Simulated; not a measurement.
## Hf_Sr in SrO (Fm-3m), charge +2

How does the lattice of SrO (Fm-3m) respond to Hf_Sr at charge +2, and which states lie at the filling edge? The model is a cell of 54 host atoms with 1 Sr taken out and 1 Hf put in.

Calculated with an electronic-structure code; plane-wave PAW DFT, r2SCAN; relaxation and single points of a defect supercell at fixed charge in a uniform background.

## 1. The structure

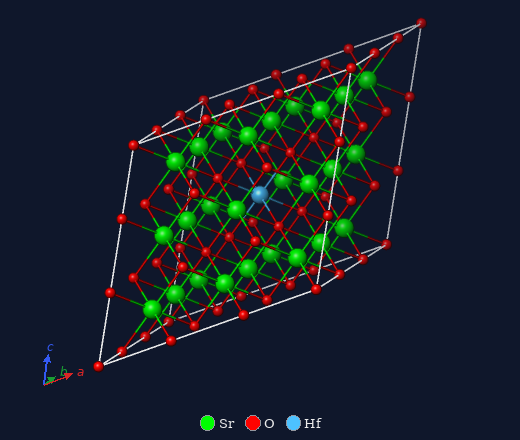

The starting structure, seen slightly off an axis (strontium green, oxygen red, hafnium blue). Bonds to atoms that aren't drawn are left out. Some periodic images of atoms are drawn too.

The cell holds 54 atoms: 26 Sr, 27 O and 1 Hf. Its edges and angles: a = 10.947 Å, b = 10.947 Å, c = 10.947 Å, α = 60.0°, β = 60.0°, γ = 60.0°. It derives from SrO (space group Fm-3m). Nearest the centre at fractional (0.500, 0.500, 0.500): Hf27 at 0.00 Å, O30 at 2.58 Å, O36 at 2.58 Å, O52 at 2.58 Å, O48 at 2.58 Å, O46 at 2.58 Å, O34 at 2.58 Å, Sr11 at 3.65 Å. The cell carries charge +2.

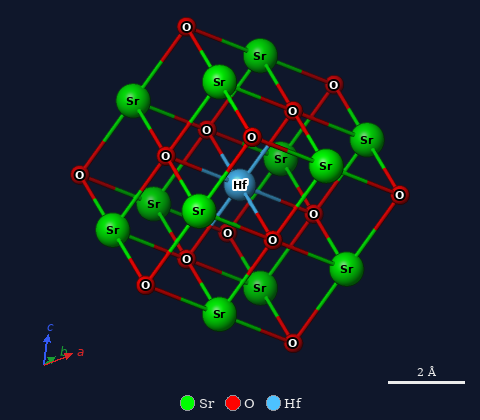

The atoms within 5 Å of the centre.

Coordinates:

```xyz
54
Lattice="0.0000 7.7404 7.7404 7.7404 0.0000 7.7404 7.7404 7.7404 0.0000" Properties=species:S:1:pos:R:3 pbc="T T T"
Sr    2.5801    2.5801    2.5801
O     0.0000    0.0000    0.0000
Sr    5.1603    5.1603    2.5801
O     2.5801    2.5801    0.0000
Sr    7.7404    7.7404    2.5801
O     5.1603    5.1603    0.0000
Sr    5.1603    2.5801    5.1603
O     2.5801    0.0000    2.5801
Sr    7.7404    5.1603    5.1603
O     5.1603    2.5801    2.5801
Sr   10.3205    7.7404    5.1603
O     7.7404    5.1603    2.5801
Sr    7.7404    2.5801    7.7404
O     5.1603    0.0000    5.1603
Sr   10.3205    5.1603    7.7404
O     7.7404    2.5801    5.1603
Sr   12.9007    7.7404    7.7404
O    10.3205    5.1603    5.1603
Sr    2.5801    5.1603    5.1603
O     0.0000    2.5801    2.5801
Sr    5.1603    7.7404    5.1603
O     2.5801    5.1603    2.5801
Sr    7.7404   10.3205    5.1603
O     5.1603    7.7404    2.5801
Sr    5.1603    5.1603    7.7404
O     2.5801    2.5801    5.1603
Hf    7.7404    7.7404    7.7404
O     5.1603    5.1603    5.1603
Sr   10.3205   10.3205    7.7404
O     7.7404    7.7404    5.1603
Sr    7.7404    5.1603   10.3205
O     5.1603    2.5801    7.7404
Sr   10.3205    7.7404   10.3205
O     7.7404    5.1603    7.7404
Sr   12.9007   10.3205   10.3205
O    10.3205    7.7404    7.7404
Sr    2.5801    7.7404    7.7404
O     0.0000    5.1603    5.1603
Sr    5.1603   10.3205    7.7404
O     2.5801    7.7404    5.1603
Sr    7.7404   12.9007    7.7404
O     5.1603   10.3205    5.1603
Sr    5.1603    7.7404   10.3205
O     2.5801    5.1603    7.7404
Sr    7.7404   10.3205   10.3205
O     5.1603    7.7404    7.7404
Sr   10.3205   12.9007   10.3205
O     7.7404   10.3205    7.7404
Sr    7.7404    7.7404   12.9007
O     5.1603    5.1603   10.3205
Sr   10.3205   10.3205   12.9007
O     7.7404    7.7404   10.3205
Sr   12.9007   12.9007   12.9007
O    10.3205   10.3205   10.3205
```

Screening for the image-charge correction: ε∞ = 3.86, ε0 = 21.43, computed on the host (DFPT, PBEsol, on the r2SCAN cell), and a cell off the functional's own equilibrium shifts the ionic part.

The cell's shortest repeat is 10.9 Å.

## 2. Relaxing the atoms, r2SCAN

Each atom starts 0.05 Å or so off its site in a random direction: a symmetric start keeps its symmetry, and would miss off-centre moves and Jahn–Teller distortions. Forces are taken at one point at (¼, ¼, ¼). The cell holds 2 electrons fewer than the neutral one, with a uniform background that keeps it neutral on the whole.

The input, qp2.relax/input.yaml:

```yaml
crystal:
  lattice:
    - [0.0, 2.58013597, 2.58013597]
    - [2.58013597, 0.0, 2.58013597]
    - [2.58013597, 2.58013597, 0.0]
  atoms:
    - { symbol: Sr, position: [0.5, 0.5, 0.5] }
    - { symbol: O, position: [0.0, 0.0, 0.0] }
  supercell: [3, 3, 3]
  defects: [{ substitution: { at: 26, symbol: Hf } }]
total_charge: 2
basis:
  ecutwfc: 500
  xc_grid: 2
hamiltonian:
  xc: r2scan
  pseudopotentials: { kind: paw, paw: { folder: soft_1 } }
kpoints:
  mp_grid: { grid: [1, 1, 1], shift: [0.25, 0.25, 0.25] }
scf:
  occupations: { method: fixed }
  max_iter: 100
output:
  forces: true
  charged_corrections: { epsilon: 3.86, static_epsilon: 21.43 }
relax:
  f_tol: 0.02
  max_steps: 80
  random_displacement: { amplitude: 0.05, seed: 6691 }
checkpoint:
  write: "../qp2.relax.run"
  compress: false
  write_wavefunctions: true
  write_every: 100000
```

Started as:

```bash
$ dft run input.yaml --threads 4 --pin off --max-ram 15073MiB --backend cpu --events-out ev --progress --plain --runs-dir out
```

Numbers of over 12 decimals in the logs are rounded to 6 here.

Output:

```text
[... repeated set-up lines and file paths are left out, and long positions are rounded to six places ...]
Engine: dft, x86_64-unknown-linux-gnu
Pseudopotentials: kind: paw
Pseudopotential: Sr, paw, valence charge 10, recommended cutoff 500 eV (meta_gga), soft_1/Sr.paw
Pseudopotential: O, paw, valence charge 6, recommended cutoff 500 eV (meta_gga), soft_1/O.paw
Pseudopotential: Hf, paw, valence charge 26, recommended cutoff 500 eV (meta_gga), soft_1/Hf.paw
Functional definition: r2SCAN
  parameter k0 = 0.174
  parameter k1 = 0.065
  parameter a1 = 4.9479
  exchange = r2scan_x(k0 = k0, k1 = k1, a1 = a1)
  correlation = r2scan_c
Crystal: 54 atoms, lattice volume = 927.516 Å³
Basis set: ecut = 500 eV, 23505 PW (Γ), exchange–correlation on 160×160×160 points (8 copies of the dense FFT grid, shifted against one another)
Bands: 277, of which v1, the nominal top of the filled ones, is band 223 counted from 1 (222 counted from 0)
Symmetry: 1 space group operations
k-points: 1
Non-local potential: Sr, projectors of the file, l = 0: 3, l = 1: 2, l = 2: 2
Non-local potential: O, projectors of the file, l = 0: 2, l = 1: 2, l = 2: 1
Non-local potential: Hf, projectors of the file, l = 0: 3, l = 1: 2, l = 2: 2, l = 3: 3
PAW form: soft (Blöchl's): semilocal exchange-correlation on the pseudo side does not see the compensation charge
PAW frozen core: Sr, regenerated for the run's functional (the file was generated under x = pbe(κ = 0.804, μ = 0.219515), c = pbe(β = 0.066725))
PAW frozen core: O, regenerated for the run's functional (the file was generated under x = pbe(κ = 0.804, μ = 0.219515), c = pbe(β = 0.066725))
PAW frozen core: Hf, regenerated for the run's functional (the file was generated under x = pbe(κ = 0.804, μ = 0.219515), c = pbe(β = 0.066725))
PAW one-centre angular grid: Sr, 302 points (default); XC on 160 Gauss nodes
PAW one-centre angular grid: O, 302 points (default); XC on 160 Gauss nodes
PAW one-centre angular grid: Hf, 974 points (default); XC on 224 Gauss nodes
Initial density: superposition of atomic densities (chi_scale 0.1, normalization cell, long waves kept (reshape's long-wave potential 0.10 eV rms))
Initial wavefunctions: pseudopotential atomic-orbital guess
Functional: x = r2scan, c = r2scan; τ floored in thin density (d = 2e-4 eV/Å³)
SCF iter   1: F=—  HF=-123627.954368 eV  |F-HF|=—  |Δ(HF+E_count)|=         —  Δρ=7.50e-2  dr2=4.40e1  dr2_τ=1.98e0  ethr=3.10e-3  ⟨swp⟩=6.0  Hψ=950  notcnv=0  defer=51
preconditioner: auto → Resta (q_TF=auto, 2.415 Å⁻¹)  ε∞=3.3  [insulator: Δε(μ)=1.999 eV  Ē_g=15.717 eV  n_scr=228 (ndim 8)  ℏωp=24.0 eV  f_vac=0.000  ε∞_Penn≈3.3]
SCF iter   2: F=—  HF=-123625.568889 eV  |F-HF|=—  |Δ(HF+E_count)|=    2.39e0  Δρ=3.27e-2  dr2=1.42e1  dr2_τ=1.47e0  ethr=3.10e-3  ⟨swp⟩=3.0  Hψ=594  notcnv=0  defer=51
SCF iter   3: F=—  HF=-123624.526066 eV  |F-HF|=—  |Δ(HF+E_count)|=    1.04e0  Δρ=1.78e-2  dr2=3.21e0  dr2_τ=2.52e-1  ethr=3.10e-3  ⟨swp⟩=4.0  Hψ=429  notcnv=0  defer=51
SCF iter   4: F=—  HF=-123625.281802 eV  |F-HF|=—  |Δ(HF+E_count)|=   7.56e-1  Δρ=1.17e-2  dr2=1.26e0  dr2_τ=1.12e-1  ethr=7.19e-4  ⟨swp⟩=3.0  Hψ=530  notcnv=0  defer=51
SCF iter   5: F=—  HF=-123625.141159 eV  |F-HF|=—  |Δ(HF+E_count)|=   1.41e-1  Δρ=2.79e-3  dr2=7.08e-2  dr2_τ=8.96e-3  ethr=2.83e-4  ⟨swp⟩=4.0  Hψ=432  notcnv=0  defer=51
SCF iter   6: F=—  HF=-123625.155660 eV  |F-HF|=—  |Δ(HF+E_count)|=   1.45e-2  Δρ=7.03e-4  dr2=4.19e-3  dr2_τ=4.22e-4  ethr=1.59e-5  ⟨swp⟩=3.0  Hψ=383  notcnv=0  defer=52
SCF iter   7: F=—  HF=-123625.159501 eV  |F-HF|=—  |Δ(HF+E_count)|=   3.84e-3  Δρ=4.13e-4  dr2=1.40e-3  dr2_τ=1.43e-4  ethr=9.39e-7  ⟨swp⟩=2.0  Hψ=454  notcnv=0  defer=52
SCF iter   8: F=—  HF=-123625.159312 eV  |F-HF|=—  |Δ(HF+E_count)|=   1.89e-4  Δρ=8.52e-5  dr2=6.18e-5  dr2_τ=7.64e-6  ethr=3.14e-7  ⟨swp⟩=2.0  Hψ=452  notcnv=0  defer=52
SCF iter   9: F=—  HF=-123625.159342 eV  |F-HF|=—  |Δ(HF+E_count)|=   3.02e-5  Δρ=5.97e-5  dr2=3.32e-5  dr2_τ=3.36e-6  ethr=2.24e-9  ⟨swp⟩=5.0  Hψ=1027  notcnv=0
SCF iter  10: F=-123625.159335 eV  HF=-123625.159339 eV  |F-HF|=3.15e-6  |Δ(HF+E_count)|=   3.66e-6  Δρ=1.78e-5  dr2=3.99e-6  dr2_τ=4.17e-7  ethr=2.24e-9  ⟨swp⟩=3.0  Hψ=1033  notcnv=0
SCF 1 converged in 10 iterations: F = -123625.159335 eV  dr2 = 3.99e-6
  greatest PAW one-centre occupation: 0.999 electrons in one spin orbital (limit 2), on the Hf atom at site 26 (counted from 0), in its partial waves of l = 3
relax step   1: F+E_penalty+E_count = -123625.15933545 eV  Δ(F+E_penalty+E_count) = +0.000e0 eV  max|allowed force component| = 3.653e0 eV/Å  Δτ_max = 0.0000 Å  (10 SCF iters, dr2 threshold 1.00e-5 eV, accepted)
[... the SCF cycles and remarks between the steps are left out from here to the last step ...]
relax step   2: F+E_penalty+E_count = -123629.00107159 eV  Δ(F+E_penalty+E_count) = -3.842e0 eV  max|allowed force component| = 2.314e0 eV/Å  Δτ_max = 0.1950 Å  (7 SCF iters, dr2 threshold 1.00e-4 eV, accepted)
relax step   3: F+E_penalty+E_count = -123630.75000823 eV  Δ(F+E_penalty+E_count) = -1.749e0 eV  max|allowed force component| = 1.006e0 eV/Å  Δτ_max = 0.1814 Å  (6 SCF iters, dr2 threshold 1.00e-4 eV, accepted)
relax step   4: F+E_penalty+E_count = -123630.95300603 eV  Δ(F+E_penalty+E_count) = -2.030e-1 eV  max|allowed force component| = 5.675e-1 eV/Å  Δτ_max = 0.1377 Å  (6 SCF iters, dr2 threshold 1.00e-4 eV, accepted)
relax step   5: F+E_penalty+E_count = -123631.00911469 eV  Δ(F+E_penalty+E_count) = -5.611e-2 eV  max|allowed force component| = 1.493e-2 eV/Å  Δτ_max = 0.0466 Å  (5 SCF iters, dr2 threshold 6.09e-5 eV, accepted)
iter 1 solved again at ethr=3.19e-9 eV; its pass at ethr=3.10e-3 eV (dr2=1.42e-5 eV) is discarded
SCF iter   1: F=—  HF=-123631.009118 eV  |F-HF|=—  |Δ(HF+E_count)|=         —  Δρ=4.00e-5  dr2=1.42e-5  dr2_τ=2.43e-6  ethr=3.19e-9  ⟨swp⟩=1.0  Hψ=710  notcnv=0  defer=52
SCF iter   2: F=—  HF=-123631.009118 eV  |F-HF|=—  |Δ(HF+E_count)|=   2.20e-7  Δρ=1.92e-5  dr2=4.04e-6  dr2_τ=3.71e-7  ethr=3.19e-9  ⟨swp⟩=2.0  Hψ=414  notcnv=0  defer=52
SCF iter   3: F=—  HF=-123631.009119 eV  |F-HF|=—  |Δ(HF+E_count)|=   8.81e-7  Δρ=1.11e-5  dr2=1.42e-6  dr2_τ=7.42e-8  ethr=9.06e-10  ⟨swp⟩=2.0  Hψ=406  notcnv=0  defer=52
SCF iter   4: F=-123631.009120 eV  HF=-123631.009120 eV  |F-HF|=5.36e-8  |Δ(HF+E_count)|=   6.08e-7  Δρ=1.54e-6  dr2=1.51e-8  dr2_τ=3.06e-9  ethr=2.24e-11  ⟨swp⟩=3.0  Hψ=1151  notcnv=0
SCF 6 converged in 4 iterations: F = -123631.009120 eV  dr2 = 1.51e-8
relax step   6: F+E_penalty+E_count = -123631.00911986 eV  Δ(F+E_penalty+E_count) = -5.165e-6 eV  max|allowed force component| = 1.503e-2 eV/Å  Δτ_max = 0.0000 Å  (4 SCF iters, accepted)
NSCF: frozen V_eff on 1 k-points
the band table was solved once a step of the walk had ended and its energy, with any forces and stress, was formed, with the checks that follow a solve (1436 applications of the Hamiltonian). They found nothing against the state; [...]
iter 1 solved again at ethr=3.38e-12 eV; its pass at ethr=3.10e-3 eV (dr2=1.51e-8 eV) is discarded
SCF iter   1: F=—  HF=-123631.009120 eV  |F-HF|=—  |Δ(HF+E_count)|=         —  Δρ=1.55e-6  dr2=1.51e-8  dr2_τ=3.07e-9  ethr=3.38e-12  ⟨swp⟩=2.0  Hψ=920  notcnv=0
SCF iter   2: F=-123631.009120 eV  HF=-123631.009120 eV  |F-HF|=4.31e-9  |Δ(HF+E_count)|=   1.65e-8  Δρ=9.66e-7  dr2=6.63e-9  dr2_τ=9.58e-10  ethr=3.38e-12  ⟨swp⟩=4.0  Hψ=734  notcnv=0
SCF 7 converged in 2 iterations: F = -123631.009120 eV  dr2 = 6.63e-9
NSCF: frozen V_eff on 1 k-points
the band table was solved once a step of the walk had ended and its energy, with any forces and stress, was formed, with the checks that follow a solve (989 applications of the Hamiltonian). They found nothing against the state; [...]
SCF converged after 2 iterations
Free energy (F): -123631.009120 eV
Harris-Foulkes:  -123631.009120 eV  (|F-HF|=4.31e-9)
Internal energy: -123631.009120 eV  (E = F + TS)
E sigma→0 (E₀):  -123631.009120 eV
Fermi energy:    7.651606 eV
--- Per-component energies (eV) ---
  E_band       = -2064.897284
  E_kinetic    = 11076.846383
  E_local      = -33800.859279  (includes V_loc(G=0)·N_el)
  E_nonlocal   = 7493.879377
  E_hartree    = 11326.901534
  E_xc         = -6490.853009
  E_vxc        = -7522.714293  (∫ρ·V_xc dr)
  E_paw        = -82667.683313  (= ΣΔE_a)
  E_vpaw       = -2396.493233  (= ΣTr[D̂ρ^β])
  E_aug_tail   = 0.007432  (compensation charges beyond the density's cutoff)
  E_vtau       = 430.626079  (kinetic-family band-sum trace: ∫τ·v_τ [+ j·A + Jᵃ·Aᵃ] dr)
  E_ewald      = -30564.910446
  E_core_change = -4.337797  (= ΣΔE_core)
  E_smearing   = -0.000000  (= −TS)
  E_closure    = 0.000000  (closes the sum)
  E_deformation_potential = 37.230105  (in the stress; not in F)
  Σ components = -123631.009120   (vs F -123631.009120, Δ=0.00e0)
--- Forces (eV/Å), atoms counted from 1 ---
  atom   1  Sr    -0.00185515     0.00024704     0.01005870
  atom   2  O     -0.00558535    -0.00943856    -0.00645112
  [... 6 atoms left out ...]
  atom   9  Sr    -0.00290149    -0.00358906    -0.00570574
  [... 1 atom left out ...]
  atom  11  Sr     0.00928477    -0.00278197    -0.00827679
  [... 3 atoms left out ...]
  atom  15  Sr     0.00620404    -0.00762389    -0.00515532
  [... 11 atoms left out ...]
  atom  27  Hf     0.00274163    -0.00028061    -0.00421509
  [... 2 atoms left out ...]
  atom  30  O      0.00093893    -0.00527476    -0.00660494
  [... 3 atoms left out ...]
  atom  34  O     -0.00515994    -0.00288725     0.00570719
  [... 1 atom left out ...]
  atom  36  O      0.00057564    -0.00010125     0.00108850
  [... 9 atoms left out ...]
  atom  46  O     -0.00867396    -0.00145259     0.00079941
  [... 1 atom left out ...]
  atom  48  O     -0.00147688     0.00465656    -0.00496578
  [... 3 atoms left out ...]
  atom  52  O      0.00831795    -0.00661264     0.01336254
  [... 2 atoms left out ...]
  max |Σ_I F_I| component: 4.06e-3 eV/Å
--- Charged-cell corrections in eV (Makov–Payne, q = +2.000 e, ε = 21.430) ---
  F (periodic)     = -123631.009120  (uncorrected; the corrections below are reported, never added to it)
  E_corr1          = +0.398008  (monopole, q²α_M/2εL)
  F Makov-Payne    = -123630.611112  (F + E_corr1; no measured alignment; for a localised charge, not one spread in a band: unchecked)
  no potential alignment in this run, which stands beside a crystal: run the host's input off dft write-host-input, and read the two finished runs by dft place-levels (neither reads a slab, a wire or a sheet, whose cell leaves a vacuum)
--- Band table (eV) ---
  k-point 0: bands = ["-54.1882", "-25.9403", "-25.8897", "-25.8874", [... 269 left out ...] "15.5473", "15.5483", "15.6125", "15.7591"]
--- Relaxed structure (6 steps of the walk, 6 accepted, 0 SCFs on fresh bases) ---
  F+E_penalty+E_count = -123631.00911986 eV   max|allowed force component| = 1.503e-2 eV/Å
  atoms:
    - { symbol: Sr, position: [0.167548, 0.167078, 0.167202] }
    - { symbol: O, position: [0.000635, 6.161846311609456e-5, -6.83813450659674e-5] }
    [... 6 atoms left out ...]
    - { symbol: Sr, position: [0.168123, 0.499986, 0.499871] }
    [... 1 atom left out ...]
    - { symbol: Sr, position: [0.168167, 0.499933, 0.832372] }
    [... 3 atoms left out ...]
    - { symbol: Sr, position: [0.168225, 0.832248, 0.499928] }
    [... 11 atoms left out ...]
    - { symbol: Hf, position: [0.500573, 0.499862, 0.500007] }
    [... 2 atoms left out ...]
    - { symbol: O, position: [0.360456, 0.359636, 0.640284] }
    [... 3 atoms left out ...]
    - { symbol: O, position: [0.360312, 0.640050, 0.360025] }
    [... 1 atom left out ...]
    - { symbol: O, position: [0.360285, 0.640130, 0.640256] }
    [... 9 atoms left out ...]
    - { symbol: O, position: [0.640622, 0.359790, 0.359984] }
    [... 1 atom left out ...]
    - { symbol: O, position: [0.640772, 0.359701, 0.640228] }
    [... 3 atoms left out ...]
    - { symbol: O, position: [0.640703, 0.639817, 0.359918] }
    [... 2 atoms left out ...]
```

It took 1.8 min on 4 threads of Intel Xeon 6975P-C (Granite Rapids), shared host; peak memory 2.4 GiB.

Step by step:

```tsv
step	energy less that of the first step (eV)	largest force component (eV/Å)
1	0.0000	3.6527
2	-3.8417	2.3141
3	-5.5907	1.0063
4	-5.7937	0.5675
5	-5.8498	0.0149
6	-5.8498	0.0150
```

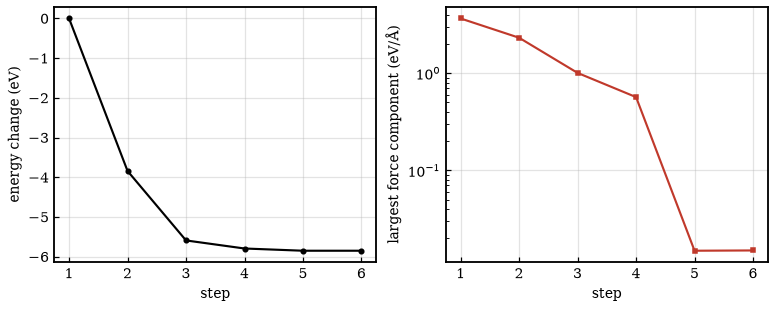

Energy and largest force along the relaxation.

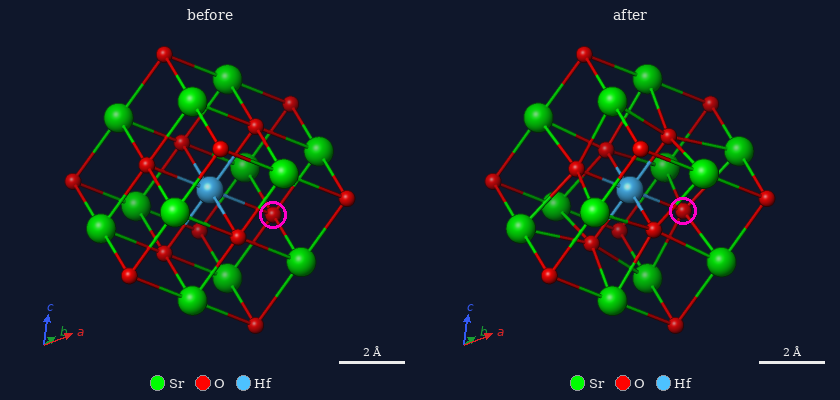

Before and after: the atoms that start within 5 Å of the centre. O52, which moves most, is ringed if it is among them.

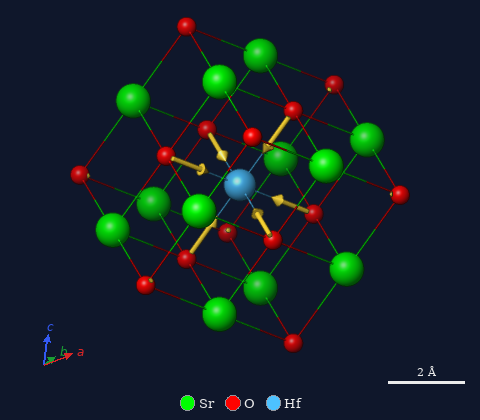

Displacements in the relaxation from the typed sites near the centre, exaggerated, the mean shift taken out; the longest in the cell stands for 0.41 Å.

The atoms that moved most (Å, from the sites as typed, ahead of the random displacement, the mean shift of all atoms taken out):

```tsv
atom	dx	dy	dz	length
O52	-0.001	0.001	-0.412	0.412
O46	0.412	0.001	0.000	0.412
O34	0.001	0.412	-0.001	0.412
O30	0.000	0.002	0.410	0.410
O36	-0.409	0.000	0.000	0.409
O48	0.000	-0.409	0.000	0.409
Sr13	0.001	-0.034	0.000	0.034
Sr37	-0.032	0.000	0.000	0.032
```

The largest force component ends at 0.0150 eV/Å, within the tolerance of 0.02 eV/Å. The energy fell by 5.85 eV, counted from the randomly displaced start.

Neighbours of Hf27 at the end:

```tsv
atom	distance (Å)
O52	2.168
O46	2.168
O34	2.169
O30	2.170
O48	2.171
O36	2.171
Sr23	3.638
Sr43	3.638
Sr15	3.638
Sr45	3.638
Sr39	3.638
Sr11	3.638
Sr31	3.639
Sr29	3.639
Sr33	3.639
Sr21	3.639
```

[end of part 1 of 2]

[Logs are printed without paths, hosts, clocks, repeated set-up lines and the standing remarks that a program may print on its own settings, such as how far it seeks lower states.]

[Hosts, paths, dates, database ids (printed as entryN), source tags and the programs' standing remarks are cut or masked in the printed files.]

[A defect's name tells the site on which it was built; relaxed atoms can leave that site.]

[For some hosts the program warned that the k-mesh of the response run may be too coarse for force constants and the static dielectric constant; such warnings are not shown here.]
